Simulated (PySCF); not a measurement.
# B3LYP/def2-TZVPPD (core potential) run of HI (hydrogen iodide)

Aim: the vertical singlet–triplet gap of HI (hydrogen iodide) at B3LYP/def2-TZVPPD (core potential), from 2 runs. 

The results are computed with PySCF 2.14.0.

5 further runs of the same task are left out: 1 that didn't finish, 4 set aside as unsound or not needed. Runs told in other sessions of the task aren't counted.

**The experiment to reproduce.**

NIST CCCBDB quotes, for the gas: dipole moment 0.45 D.

The runs below are set against these values where they give the same quantity.

### 1 The structure to begin with

HI: 2 atoms, total charge 0, spin state singlet. SMILES: `I`. Geometry: relaxed at PBE0-D4/def2-TZVP.

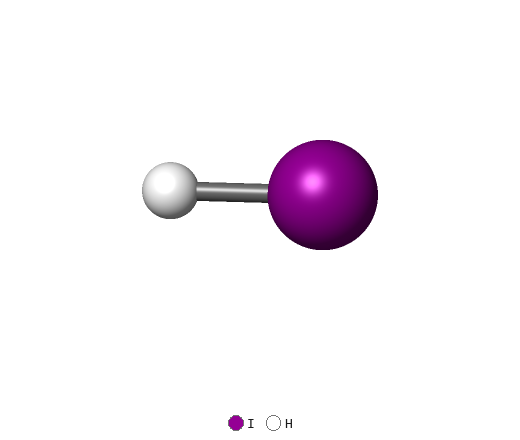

The structure, seen from a chosen angle (iodine purple, hydrogen white).

### 2 The energy at B3LYP/def2-TZVPPD (core potential)

The input, calc.py:

```python
from pyscf import gto, dft

system = gto.M(
    atom='''
I   -0.683900   0.245800  -0.346200
H    0.683900  -0.245800   0.346200
''',
    verbose=4,
    charge=0,
    basis='def2-tzvppd',
    ecp={'I': 'def2-svp'},
    max_memory=1860,
)

myscf = dft.RKS(system, xc='b3lyp')
myscf.grids.level = 5
myscf.conv_tol = 1e-10
myscf.kernel()
if not myscf.converged:
    myscf = myscf.newton().run(myscf.mo_coeff, myscf.mo_occ)

etot = myscf.e_tot
print('E = %.10f Eh' % etot)
```

Command:

```console
$ OMP_NUM_THREADS=1 python calc.py
```

Log:

```text
PySCF version 2.14.0

[INPUT] num. atoms = 2
[INPUT] num. electrons = 26
[INPUT] charge = 0
[INPUT] spin (= nelec alpha-beta = 2S) = 0
[INPUT] symmetry False subgroup None
[INPUT] Mole.unit = angstrom
[INPUT] Symbol           X                Y                Z      unit          X                Y                Z       unit  Magmom
[INPUT]  1 I     -0.683900000000   0.245800000000  -0.346200000000 AA   -1.292383696590   0.464494681418  -0.654223184324 Bohr   0.0
[INPUT]  2 H      0.683900000000  -0.245800000000   0.346200000000 AA    1.292383696590  -0.464494681418   0.654223184324 Bohr   0.0

nuclear repulsion = 8.21725116847682
number of shells = 26
number of NR pGTOs = 123
number of NR cGTOs = 76
basis = def2-tzvppd
ecp = {'I': 'def2-svp'}

******** <class 'pyscf.dft.rks.RKS'> ********
method = RKS
initial guess = minao
damping factor = 0
level_shift factor = 0
DIIS = <class 'pyscf.scf.diis.CDIIS'>
diis_start_cycle = 1
diis_space = 8
diis_damp = 0
SCF conv_tol = 1e-10
SCF conv_tol_grad = None
SCF max_cycles = 50
direct_scf = True
direct_scf_tol = 1e-13
XC library pyscf.dft.libxc version 7.0.0
    S. Lehtola, C. Steigemann, M. J.T. Oliveira, and M. A.L. Marques.,  SoftwareX 7, 1–5 (2018)
XC functionals = b3lyp
    P. J. Stephens, F. J. Devlin, C. F. Chabalowski, and M. J. Frisch.,  J. Phys. Chem. 98, 11623 (1994)
radial grids:
    Treutler-Ahlrichs [JCP 102, 346 (1995); DOI:10.1063/1.469408] (M4) radial grids

becke partition: Becke, JCP 88, 2547 (1988); DOI:10.1063/1.454033
pruning grids: <function nwchem_prune>
grids dens level: 5
symmetrized grids: False
atomic radii adjust function: <function treutler_atomic_radii_adjust>
small_rho_cutoff = 0
Set gradient conv threshold to 1e-05
Initial guess from minao.
tot grids = 70368
init E= -256.116779842965
  HOMO = -1.08183625831483  LUMO = -0.618710057791509  gap/eV = 12.60231
cycle= 1 E= -296.664175986818  delta_E= -40.5  |g|= 3.38  |ddm|= 19.5
  HOMO = -0.0301064465627903  LUMO = 0.0202779037936347  gap/eV = 1.37103
cycle= 2 E= -296.222486670182  delta_E= 0.442  |g|= 3.65  |ddm|=  8.3
  HOMO = -0.355579589091248  LUMO = -0.0891724223688808  gap/eV = 7.24931
cycle= 3 E= -298.367834681909  delta_E= -2.15  |g|= 0.376  |ddm|= 3.61
  HOMO = -0.270605505337225  LUMO = -0.0536022550575384  gap/eV = 5.90496
cycle= 4 E= -298.375004687379  delta_E= -0.00717  |g|= 0.403  |ddm|= 0.691
  HOMO = -0.271114533377005  LUMO = -0.0398003955793058  gap/eV = 6.29438
cycle= 5 E= -298.405489394502  delta_E= -0.0305  |g|= 0.0439  |ddm|= 0.282
  HOMO = -0.282536612623396  LUMO = -0.0443089088278592  gap/eV = 6.48251
cycle= 6 E= -298.406087871926  delta_E= -0.000598  |g|= 0.00342  |ddm|= 0.0763
  HOMO = -0.283361091962058  LUMO = -0.0452509507584473  gap/eV = 6.47931
cycle= 7 E= -298.406091891889  delta_E= -4.02e-06  |g|= 0.00115  |ddm|= 0.00631
  HOMO = -0.283259571359333  LUMO = -0.0450553384165122  gap/eV = 6.48187
cycle= 8 E= -298.406092384745  delta_E= -4.93e-07  |g|= 0.000115  |ddm|= 0.00157
  HOMO = -0.283246871264163  LUMO = -0.0450439894566914  gap/eV = 6.48183
cycle= 9 E= -298.406092387219  delta_E= -2.47e-09  |g|= 6.69e-06  |ddm|= 9.49e-05
  HOMO = -0.283245430813463  LUMO = -0.0450444203604041  gap/eV = 6.48178
cycle= 10 E= -298.406092387236  delta_E= -1.74e-11  |g|= 5.2e-07  |ddm|= 1.06e-05
  HOMO = -0.28324542441121  LUMO = -0.0450443119186454  gap/eV = 6.48178
Extra cycle  E= -298.406092387237  delta_E= -3.41e-13  |g|= 3.41e-07  |ddm|= 9.4e-07
converged SCF energy = -298.406092387237
E = -298.4060923872 Eh
```

It took 4.5 s on 1 thread of Arm Neoverse V2, shared host; peak memory 0.34 GiB.

### 3 The triplet at the same level

The input, run.py:

```python
from pyscf import gto, dft

mol = gto.Mole()
mol.atom = '''
I     -1.292384     0.464495    -0.654223
H      1.292384    -0.464495     0.654223
'''
mol.spin = 2
mol.ecp = {'I': 'def2-svp'}
mol.basis = 'def2-tzvppd'
mol.max_memory = 1860
mol.unit = 'bohr'
mol.verbose = 4
mol.build()

mf = dft.UKS(mol)
mf.xc = 'b3lyp'
mf.grids.level = 5
mf.conv_tol = 1e-10
mf.kernel()
if not mf.converged:
    mf = mf.newton().run(mf.mo_coeff, mf.mo_occ)

energy = mf.e_tot
print('Final energy', energy)
```

Command:

```console
$ OMP_NUM_THREADS=1 python run.py
```

Log:

```text
PySCF version 2.14.0

[INPUT] num. atoms = 2
[INPUT] num. electrons = 26
[INPUT] charge = 0
[INPUT] spin (= nelec alpha-beta = 2S) = 2
[INPUT] symmetry False subgroup None
[INPUT] Mole.unit = bohr
[INPUT] Symbol           X                Y                Z      unit          X                Y                Z       unit  Magmom
[INPUT]  1 I     -0.683900160558   0.245800168586  -0.346199902460 AA   -1.292384000000   0.464495000000  -0.654223000000 Bohr   0.0
[INPUT]  2 H      0.683900160558  -0.245800168586   0.346199902460 AA    1.292384000000  -0.464495000000   0.654223000000 Bohr   0.0

nuclear repulsion = 8.21724967875758
number of shells = 26
number of NR pGTOs = 123
number of NR cGTOs = 76
basis = def2-tzvppd
ecp = {'I': 'def2-svp'}

******** <class 'pyscf.dft.uks.UKS'> ********
method = UKS
initial guess = minao
damping factor = 0
level_shift factor = 0
DIIS = <class 'pyscf.scf.diis.CDIIS'>
diis_start_cycle = 1
diis_space = 8
diis_damp = 0
SCF conv_tol = 1e-10
SCF conv_tol_grad = None
SCF max_cycles = 50
direct_scf = True
direct_scf_tol = 1e-13
number electrons alpha = 14  beta = 12
XC library pyscf.dft.libxc version 7.0.0
    S. Lehtola, C. Steigemann, M. J.T. Oliveira, and M. A.L. Marques.,  SoftwareX 7, 1–5 (2018)
XC functionals = b3lyp
    P. J. Stephens, F. J. Devlin, C. F. Chabalowski, and M. J. Frisch.,  J. Phys. Chem. 98, 11623 (1994)
radial grids:
    Treutler-Ahlrichs [JCP 102, 346 (1995); DOI:10.1063/1.469408] (M4) radial grids

becke partition: Becke, JCP 88, 2547 (1988); DOI:10.1063/1.454033
pruning grids: <function nwchem_prune>
grids dens level: 5
symmetrized grids: False
atomic radii adjust function: <function treutler_atomic_radii_adjust>
small_rho_cutoff = 0
Set gradient conv threshold to 1e-05
tot grids = 70368
init E= -256.116779806635
[... the frontier-level lines of each cycle are left out ...]



cycle= 1 E= -296.775476485403  delta_E= -40.7  |g|= 2.27  |ddm|= 13.8


cycle= 2 E= -296.881306165912  delta_E= -0.106  |g|= 2.19  |ddm|= 6.83


cycle= 3 E= -298.21643937928  delta_E= -1.34  |g|= 0.0788  |ddm|= 4.52


cycle= 4 E= -298.22164256306  delta_E= -0.0052  |g|= 0.0401  |ddm|= 0.399


cycle= 5 E= -298.222599557378  delta_E= -0.000957  |g|= 0.00492  |ddm|= 0.0864


cycle= 6 E= -298.222618180067  delta_E= -1.86e-05  |g|= 0.00345  |ddm|= 0.0156


cycle= 7 E= -298.222624016006  delta_E= -5.84e-06  |g|= 0.000639  |ddm|= 0.013


cycle= 8 E= -298.222624484715  delta_E= -4.69e-07  |g|= 0.000197  |ddm|= 0.00341


cycle= 9 E= -298.222624522675  delta_E= -3.8e-08  |g|= 3.5e-05  |ddm|= 0.00127


cycle= 10 E= -298.222624524453  delta_E= -1.78e-09  |g|= 5.26e-06  |ddm|= 0.0002


cycle= 11 E= -298.222624524491  delta_E= -3.8e-11  |g|= 6.99e-07  |ddm|= 4.05e-05


Extra cycle  E= -298.222624524492  delta_E= -1.36e-12  |g|= 5.23e-07  |ddm|= 4.63e-06
converged SCF energy = -298.222624524492  <S^2> = 2.0038217  2S+1 = 3.0025467
Final energy -298.222624524492
```

It took 7.8 s on 1 thread of Arm Neoverse V2, shared host; peak memory 0.35 GiB.

### 4 Summary of results

At B3LYP/def2-TZVPPD (core potential):

| quantity | value |
| --- | --- |
| singlet: total energy | -298.40609 Eh |
| singlet: dipole moment | 0.41 D |
| singlet: HOMO energy | -7.71 eV |
| singlet: LUMO energy | -1.23 eV |
| singlet: HOMO–LUMO gap | 6.48 eV |
| triplet: total energy | -298.22262 Eh |
| triplet: dipole moment | 0.57 D |
| triplet: HOMO energy (highest over α and β) | -3.10 eV |
| triplet: ⟨S²⟩ | 2.004 |
| vertical energy of the triplet above the singlet | 4.992 eV |

What this shows: At this shape the triplet lies 4.99 eV (115 kcal/mol) above the singlet. At B3LYP/def2-TZVPPD: Experiment gives 0.45 D for the dipole moment (NIST CCCBDB), so the computed value is 0.04 D (9 %) too low.
